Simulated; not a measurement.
# GaH2+ (triplet): one geometry, many settings at distance Ga1–H2 = 2.795 Å

What do other methods and options give for GaH2+ (triplet) at this geometry, and how long do they take?

The runs use an electronic-structure code, Gaussian basis; the settings change from run to run.

24 further runs of the same task are left out: 3 for a known fault of the program, 16 that didn't finish, 5 set aside as unsound or not needed.

### Step 1. The system

The geometry derives from a PBE0/def2-TZVP stationary point (not a proven minimum). One bond is set to the value named and the two fragments are kept rigid. No spin-orbit coupling is included. The filled d shell of Ga may be among the frozen orbitals whatever the setting's name suggests; the logs give the count.

3 atoms, charge 1, spin multiplicity 3.

Atoms are counted from 1 here; the program's logs count them from 0.

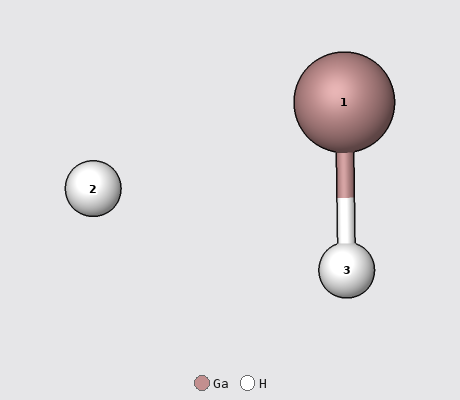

The structure; gallium pink, hydrogen white; atoms are numbered from 1 in the order of the file.

### Step 2. CCSD(T) on ROHF/def2-TZVP

The input, in.yaml:

```yaml
crystal:
  periodic: [false, false, false]
  atoms:
    - {symbol: Ga, position_ang: [0.000000, -0.008472, -0.051896]}
    - {symbol: H, position_ang: [0.000000, 1.632738, 2.210505]}
    - {symbol: H, position_ang: [0.000000, -1.046724, 1.379330]}
basis:
  gaussian: {orbitals: def2-TZVP}
total_charge: 1
magnetization: {spin_polarized: false, initial_magnetization: 2}
correlation: {method: ccsd_t, electrons: valence}
```

Run with:

```
$ dft run in.yaml --threads 1 --pin off --events-out ev --progress --plain --max-ram 2393MiB
```

Output, shortened:

```text
Functional definition: HF
  name "HF"
  cite "Fock, Z. Phys. 61, 126 (1930) doi:10.1007/BF01340294"
  parent pbe
[...]
419 factors; integrals over basis functions are off by at most 1.1e-3 eV
[...]
mean field -52355.14989388 eV, -1924.0162710048 hartree, gradient 1.2e-6 eV, S^2 2.000000; 2 other end points of the search recorded, 0 dependent functions left out
[...]
9 core orbitals not correlated: weight in the atoms' cores, before any rotation towards them, 1.000 or more for the frozen orbitals, at most 0.000 for the correlated occupied ones
reference -52355.14989388 eV, -1924.0162710048 hartree; 8, 6 occupied and 43, 45 virtual orbitals, 419 factors
second order -4.79779523 eV of doubles, -0.12743719 eV of singles
cycle   1  -4.77528906 eV  change    1.5e-1 eV  update   7.7e-2
[...]
cycle  11  -5.10383514 eV  change   -1.6e-5 eV  update   1.6e-5
perturbative correction -0.19131539 eV, -0.0070307107 hartree
Total energy: -52360.44504440 eV, -1924.2108641975 hartree
```

Wall time 2.6 s (1 thread of Intel Xeon Platinum 8259CL at 2.50GHz, shared host).

From the report: correlation -5.2952 eV; T1 0.027; largest double amplitude 0.09.

### Step 3. CASSCF(2,4)/def2-mTZVP

Edit in.yaml of step 2 so:

```diff
@@ -7,5 +7,6 @@
 basis:
-  gaussian: {orbitals: def2-TZVP}
+  gaussian: {orbitals: def2-mTZVP}
 total_charge: 1
 magnetization: {spin_polarized: false, initial_magnetization: 2}
-correlation: {method: ccsd_t, electrons: valence}
+correlation: {active_space: {window: {electrons: 2, orbitals: 4}}}
+scf: {lower_state_search: full}
```

Launched as before.

Output:

```text
Functional definition: HF
  name "HF"
  cite "Fock, Z. Phys. 61, 126 (1930) doi:10.1007/BF01340294"
  parent pbe
  exchange = exact_x
  correlation = 0
403 factors; integrals over basis functions are off by at most 4.2e-4 eV
mean field evaluation 1: about -52354.4132 eV, gradient 6.6e0 eV
mean field evaluation 2: about -52354.4136 eV, gradient 6.6e0 eV
mean field evaluation 4: about -52355.0405 eV, gradient 8.0e-1 eV
mean field evaluation 8: about -52355.0528 eV, gradient 4.9e-2 eV
mean field evaluation 16: about -52355.0341 eV, gradient 3.6e-1 eV
mean field evaluation 32: about -52355.0530 eV, gradient 4.3e-4 eV
mean field evaluation 64: about -52355.0172 eV, gradient 1.4e0 eV
mean field -52355.05295975 eV, -1924.0127087413 hartree, gradient 2.7e-6 eV, S^2 2.000000; 6 other end points of the search recorded, 0 dependent functions left out
reference -52355.05295975 eV, -1924.0127087413 hartree; 17, 15 occupied and 25, 27 virtual orbitals, 403 factors
state -52355.05717686 eV, -1924.0128637171 hartree
Total energy: -52355.05717686 eV, -1924.0128637171 hartree
```

Wall time 2.5 s (1 thread of Intel Xeon Platinum 8259CL at 2.50GHz, shared host).

From the report: 16 determinants; active occupations 1.00, 1.00, 0.00, 0.00.

### Step 4. BCCD on UHF/x2c-TZVPPall

The input, in.yaml:

```yaml
crystal:
  periodic: [false, false, false]
  atoms:
    - {symbol: Ga, position_ang: [0.000000, -0.008472, -0.051896]}
    - {symbol: H, position_ang: [0.000000, 1.632738, 2.210505]}
    - {symbol: H, position_ang: [0.000000, -1.046724, 1.379330]}
basis:
  gaussian: {orbitals: x2c-TZVPPall}
total_charge: 1
magnetization: {spin_polarized: true, initial_magnetization: 2}
correlation: {method: bccd, electrons: outside_noble_gas}
scf: {lower_state_search: off}
output: {forces: true}
```

The command is unchanged.

Output, shortened:

```text
Functional definition: HF
  name "HF"
  cite "Fock, Z. Phys. 61, 126 (1930) doi:10.1007/BF01340294"
  parent pbe
[...]
464 factors; integrals over basis functions are off by at most 9.5e-4 eV
[...]
mean field -52871.21756869 eV, -1942.9814082509 hartree, gradient 6.3e-6 eV, S^2 2.056130; 0 other end points of the search recorded, 0 dependent functions left out
14 core orbitals not correlated: weight in the atoms' cores, before any rotation towards them, 0.999 or more for the frozen orbitals, at most 0.001 for the correlated occupied ones
reference -52871.21756869 eV, -1942.9814082509 hartree; 3, 1 occupied and 59, 61 virtual orbitals, 464 factors
second order -0.87607553 eV of doubles, -0.00000000 eV of singles
cycle   1  -1.09290337 eV  change   -2.2e-1 eV  update   5.2e-2
[...]
cycle  13  -1.26183972 eV  change    3.2e-7 eV  update   5.9e-7
[...]
Total energy: -52872.47940841 eV, -1943.0277800053 hartree
Relativity: scalar
Atom 0 at     0.000000    -0.008472    -0.051896 Å, force    -0.000000    -0.221565     0.500728 eV/Å
Atom 1 at     0.000000     1.632738     2.210505 Å, force    -0.000000    -0.034623    -0.086417 eV/Å
Atom 2 at     0.000000    -1.046724     1.379330 Å, force     0.000000     0.256188    -0.414311 eV/Å
Dipole moment:    -0.000000     0.003726     0.057101 e Å
Checks for a lower state left out: starts, cluster_reference, orbital_swaps, neighbouring_geometries, increment
```

Wall time 7 s (1 thread of Intel Xeon Platinum 8259CL at 2.50GHz, shared host); peak memory 0.36 GiB.

From the report: ⟨S²⟩ of the determinant 2.056 (pure triplet: 2.00); correlation -1.2618 eV; largest double amplitude 0.09.

### Step 5. CASCI(4,3)/cc-pVDZ

The input, in.yaml:

```yaml
crystal:
  periodic: [false, false, false]
  atoms:
    - {symbol: Ga, position_ang: [0.000000, -0.008472, -0.051896]}
    - {symbol: H, position_ang: [0.000000, 1.632738, 2.210505]}
    - {symbol: H, position_ang: [0.000000, -1.046724, 1.379330]}
basis:
  gaussian: {orbitals: cc-pVDZ}
total_charge: 1
magnetization: {spin_polarized: false, initial_magnetization: 2}
correlation: {active_space: {window: {electrons: 4, orbitals: 3}, fixed_orbitals: true, states: [{multiplicity: 3, weights: [1, 0.5, 1]}]}}
```

Same command.

Output:

```text
Functional definition: HF
  name "HF"
  cite "Fock, Z. Phys. 61, 126 (1930) doi:10.1007/BF01340294"
  parent pbe
  exchange = exact_x
  correlation = 0
700 factors; integrals over basis functions are off by at most 1.4e-7 eV
mean field evaluation 1: about -52353.6499 eV, gradient 5.6e0 eV
mean field evaluation 2: about -52353.6572 eV, gradient 5.6e0 eV
mean field evaluation 4: about -52354.2309 eV, gradient 5.6e-1 eV
mean field evaluation 8: about -52354.2364 eV, gradient 1.6e-1 eV
mean field evaluation 16: about -52354.2407 eV, gradient 2.2e-6 eV
mean field -52354.24067325 eV, -1923.9828577630 hartree, gradient 2.2e-6 eV, S^2 2.000000; 2 other end points of the search recorded, 0 dependent functions left out
reference -52354.24067325 eV, -1923.9828577630 hartree; 17, 15 occupied and 20, 22 virtual orbitals, 700 factors
state -52354.24067325 eV, -1923.9828577630 hartree
state -52348.70577415 eV, -1923.7794539729 hartree
state -52342.39799023 eV, -1923.5476471893 hartree
Total energy: -52348.39662022 eV, -1923.7680927755 hartree
```

Wall time 0.96 s (1 thread of Intel Xeon Platinum 8259CL at 2.50GHz, shared host).

From the report: 9 determinants; active occupations (of the averaged states) 1.40, 1.40, 1.20.

### Step 6. HF/def2-mTZVP

The input, in.yaml:

```yaml
crystal:
  periodic: [false, false, false]
  atoms:
    - {symbol: Ga, position_ang: [0.000000, -0.008472, -0.051896]}
    - {symbol: H, position_ang: [0.000000, 1.632738, 2.210505]}
    - {symbol: H, position_ang: [0.000000, -1.046724, 1.379330]}
basis:
  gaussian: {orbitals: def2-mTZVP}
total_charge: 1
magnetization: {spin_polarized: true, initial_magnetization: 2}
hamiltonian: {xc: hf}
output: {orbitals: {seedname: orbitals}}
```

Same command.

Output:

```text
Functional definition: HF
  name "HF"
  cite "Fock, Z. Phys. 61, 126 (1930) doi:10.1007/BF01340294"
  parent pbe
  exchange = exact_x
  correlation = 0
403 factors; integrals over basis functions are off by at most 4.2e-4 eV
mean field evaluation 1: about -52354.5439 eV, gradient 6.7e0 eV
mean field evaluation 2: about -52354.5443 eV, gradient 6.7e0 eV
mean field evaluation 4: about -52355.3224 eV, gradient 1.5e0 eV
mean field evaluation 8: about -52355.3601 eV, gradient 6.0e-4 eV
mean field -52355.36008603 eV, -1924.0239954240 hartree, gradient 2.7e-5 eV, S^2 2.057855; 0 other end points of the search recorded, 0 dependent functions left out
reference -52355.36008603 eV, -1924.0239954240 hartree; 17, 15 occupied and 25, 27 virtual orbitals, 403 factors
Total energy: -52355.36008603 eV, -1924.0239954240 hartree
```

Run time: 0.42 s. Hardware: 1 thread of Intel Xeon Platinum 8259CL at 2.50GHz, shared host.

From the report: ⟨S²⟩ of the determinant 2.058 (pure triplet: 2.00).

### Step 7. BCCD(T)/6-31G

Edit in.yaml of step 6 so:

```diff
@@ -7,6 +7,7 @@
 basis:
-  gaussian: {orbitals: def2-mTZVP}
+  gaussian: {orbitals: 6-31G, point_charges: [{charge: 0.50, position_ang: [3.595, -0.566, 0.531]}]}
 total_charge: 1
 magnetization: {spin_polarized: true, initial_magnetization: 2}
-hamiltonian: {xc: hf}
-output: {orbitals: {seedname: orbitals}}
+hamiltonian: {xc: {name: PBE}}
+correlation: {method: bccd_t, electrons: outside_noble_gas, diis_vectors: 1}
+output: {forces: true}
```

Launched as before.

Output, shortened:

```text
Functional definition: PBE
  name "PBE"
  cite "Perdew, Burke & Ernzerhof, Phys. Rev. Lett. 77, 3865 (1996) doi:10.1103/PhysRevLett.77.3865"
  parent pbe
[...]
319 factors; integrals over basis functions are off by at most 5.2e-4 eV
[...]
mean field -52378.98902622 eV, -1924.8923429598 hartree, gradient 5.1e-6 eV, S^2 2.007799; 0 other end points of the search recorded, 0 dependent functions left out
14 core orbitals not correlated: weight in the atoms' cores, before any rotation towards them, 0.996 or more for the frozen orbitals, at most 0.001 for the correlated occupied ones
reference -52344.08525983 eV, -1923.6096532036 hartree; 3, 1 occupied and 16, 18 virtual orbitals, 319 factors
second order -0.62022148 eV of doubles, -0.22322061 eV of singles
cycle   1  -1.08716011 eV  change   -2.5e-1 eV  update   5.6e-2
[...]
cycle  15  -1.23512711 eV  change   -8.2e-7 eV  update   1.8e-6
perturbative correction -0.00571369 eV, -0.0002099743 hartree
[...]
Total energy: -52345.32610063 eV, -1923.6552532618 hartree
Atom 0 at     0.000000    -0.008472    -0.051896 Å, force    -0.487135     0.059680    -0.056972 eV/Å
Atom 1 at     0.000000     1.632738     2.210505 Å, force    -0.006562     0.042047     0.014816 eV/Å
Atom 2 at     0.000000    -1.046724     1.379330 Å, force    -0.002858    -0.022549    -0.033089 eV/Å
Dipole moment:    -0.093278    -0.000646    -0.006212 e Å
```

Run time: 2.1 s. Hardware: 1 thread of Intel Xeon Platinum 8259CL at 2.50GHz, shared host.

From the report: ⟨S²⟩ of the determinant 2.008 (pure triplet: 2.00); correlation -1.2408 eV; largest double amplitude 0.10.

### Step 8. BCCD on ROHF/def2-SVP

The input, in.yaml:

```yaml
crystal:
  periodic: [false, false, false]
  atoms:
    - {symbol: Ga, position_ang: [0.000000, -0.008472, -0.051896]}
    - {symbol: H, position_ang: [0.000000, 1.632738, 2.210505]}
    - {symbol: H, position_ang: [0.000000, -1.046724, 1.379330]}
basis:
  gaussian: {orbitals: def2-SVP}
total_charge: 1
magnetization: {spin_polarized: false, initial_magnetization: 2}
correlation: {method: bccd, electrons: outside_noble_gas}
scf: {lower_state_search: off}
```

Same command.

Output, shortened:

```text
Functional definition: HF
  name "HF"
  cite "Fock, Z. Phys. 61, 126 (1930) doi:10.1007/BF01340294"
  parent pbe
[...]
422 factors; integrals over basis functions are off by at most 1.2e-3 eV
[...]
mean field -52348.32679056 eV, -1923.7655265827 hartree, gradient 7.0e-6 eV, S^2 2.000000; 0 other end points of the search recorded, 0 dependent functions left out
14 core orbitals not correlated: weight in the atoms' cores, before any rotation towards them, 0.999 or more for the frozen orbitals, at most 0.000 for the correlated occupied ones
reference -52348.32679056 eV, -1923.7655265827 hartree; 3, 1 occupied and 25, 27 virtual orbitals, 422 factors
second order -0.90109167 eV of doubles, -0.11767928 eV of singles
cycle   1  -1.28752264 eV  change   -2.6e-1 eV  update   5.3e-2
[...]
cycle  12  -1.42948905 eV  change   -2.0e-6 eV  update   2.7e-6
Total energy: -52349.75627961 eV, -1923.8180593363 hartree
Checks for a lower state left out: stability, starts, cluster_reference, orbital_swaps, neighbouring_geometries, increment
```

Run time: 0.75 s. Hardware: 1 thread of Intel Xeon Platinum 8259CL at 2.50GHz, shared host.

From the report: correlation -1.4295 eV; largest double amplitude 0.10.

### Step 9. CCSD on UHF/cc-pVTZ

The input, in.yaml:

```yaml
crystal:
  periodic: [false, false, false]
  atoms:
    - {symbol: Ga, position_ang: [0.000000, -0.008472, -0.051896]}
    - {symbol: H, position_ang: [0.000000, 1.632738, 2.210505]}
    - {symbol: H, position_ang: [0.000000, -1.046724, 1.379330]}
basis:
  gaussian: {orbitals: cc-pVTZ}
total_charge: 1
magnetization: {spin_polarized: true, initial_magnetization: 2}
correlation: {method: ccsd, electrons: outside_noble_gas}
output: {forces: true}
```

Launched as before.

Output, shortened:

```text
Functional definition: HF
  name "HF"
  cite "Fock, Z. Phys. 61, 126 (1930) doi:10.1007/BF01340294"
  parent pbe
[...]
432 factors; integrals over basis functions are off by at most 9.6e-4 eV
[...]
mean field -52356.51238741 eV, -1924.0663417184 hartree, gradient 3.5e-6 eV, S^2 2.057018; 0 other end points of the search recorded, 0 dependent functions left out
14 core orbitals not correlated: weight in the atoms' cores, before any rotation towards them, 0.999 or more for the frozen orbitals, at most 0.001 for the correlated occupied ones
reference -52356.51238741 eV, -1924.0663417184 hartree; 3, 1 occupied and 54, 56 virtual orbitals, 432 factors
second order -0.86878657 eV of doubles, -0.00000000 eV of singles
cycle   1  -1.07819337 eV  change   -2.1e-1 eV  update   5.2e-2
[...]
cycle  13  -1.26248039 eV  change    1.1e-6 eV  update   6.0e-7
[...]
Total energy: -52357.77486780 eV, -1924.1127370170 hartree
Atom 0 at     0.000000    -0.008472    -0.051896 Å, force    -0.000000    -0.265742     0.577694 eV/Å
Atom 1 at     0.000000     1.632738     2.210505 Å, force     0.000000    -0.039691    -0.094216 eV/Å
Atom 2 at     0.000000    -1.046724     1.379330 Å, force     0.000000     0.305433    -0.483478 eV/Å
Dipole moment:     0.000000     0.012657     0.050307 e Å
```

It took 5 s on 1 thread of Intel Xeon Platinum 8259CL at 2.50GHz, shared host.

From the report: ⟨S²⟩ of the determinant 2.057 (pure triplet: 2.00); correlation -1.2625 eV; T1 0.024; largest double amplitude 0.09.

### Step 10. CISD/cc-pVTZ

Edit in.yaml of step 9 so:

```diff
@@ -9,4 +9,5 @@
 total_charge: 1
-magnetization: {spin_polarized: true, initial_magnetization: 2}
-correlation: {method: ccsd, electrons: outside_noble_gas}
-output: {forces: true}
+magnetization: {spin_polarized: false, initial_magnetization: 2}
+correlation: {active_space: {ras: {orbitals: [6, 2, 54], electrons: 14, max_holes: 2, max_particles: 2}, fixed_orbitals: true}}
+accuracy: high
+scf: {lower_state_search: full}
```

Launched as before.

Output:

```text
Functional definition: HF
  name "HF"
  cite "Fock, Z. Phys. 61, 126 (1930) doi:10.1007/BF01340294"
  parent pbe
  exchange = exact_x
  correlation = 0
1020 factors; integrals over basis functions are off by at most 4.4e-9 eV
mean field evaluation 1: about -52355.5439 eV, gradient 6.6e0 eV
mean field evaluation 2: about -52355.5468 eV, gradient 6.6e0 eV
mean field evaluation 4: about -52356.1976 eV, gradient 6.9e-1 eV
mean field evaluation 8: about -52356.2042 eV, gradient 2.1e-1 eV
mean field evaluation 16: about -52356.2102 eV, gradient 1.9e-5 eV
mean field evaluation 32: about -52341.0682 eV, gradient 3.0e1 eV
mean field evaluation 64: about -52356.2102 eV, gradient 2.1e-8 eV
mean field evaluation 96: about -52356.2102 eV, gradient 3.3e-8 eV
mean field -52356.21015823 eV, -1924.0552350010 hartree, gradient 1.4e-8 eV, S^2 2.000000; 6 other end points of the search recorded, 0 dependent functions left out
reference -52356.21015823 eV, -1924.0552350010 hartree; 17, 15 occupied and 54, 56 virtual orbitals, 1020 factors
state -52359.49262776 eV, -1924.1758635315 hartree
Total energy: -52359.49262776 eV, -1924.1758635315 hartree
```

Wall time 18 s (1 thread of Intel Xeon Platinum 8259CL at 2.50GHz, shared host); peak memory 0.28 GiB.

From the report: 456,556 determinants.

### Step 11. The runs in one table

Where basis and cores are those of an earlier FCI/cc-pVTZ run (-52357.7879 eV), and the state is the same kind, the miss against it is given.

```tsv
level	correlated	functions	energy (eV)	from FCI (meV)	time
CCSD(T) on ROHF/def2-TZVP	valence	60	-52360.4450		2.6 s
CASSCF(2,4)/def2-mTZVP		42	-52355.0572		2.5 s
BCCD on UHF/x2c-TZVPPall	outside noble gas	76	-52872.4794		7 s
CASCI(4,3)/cc-pVDZ (mean of several states)		37	-52348.3966		0.96 s
HF/def2-mTZVP		42	-52355.3601		0.42 s
BCCD(T)/6-31G (beside a point charge, on PBE orbitals)	outside noble gas	33	-52345.3261		2.1 s
BCCD on ROHF/def2-SVP	outside noble gas	42	-52349.7563		0.75 s
CCSD on UHF/cc-pVTZ	outside noble gas	71	-52357.7749	13.0	5 s
CISD/cc-pVTZ	valence	71	-52359.4926		18 s
```

### Step 12. Summary of results

| quantity | value |
| --- | --- |
| runs | 9 |
| quickest | HF/def2-mTZVP, 0.42 s |
| slowest | CISD/cc-pVTZ, 18 s |

**Reading.** Total energies in different bases, with other cores or another treatment of relativity can't be set against each other. CISD/cc-pVTZ took 42 times as long as HF/def2-mTZVP; the jobs differ in more than the method.
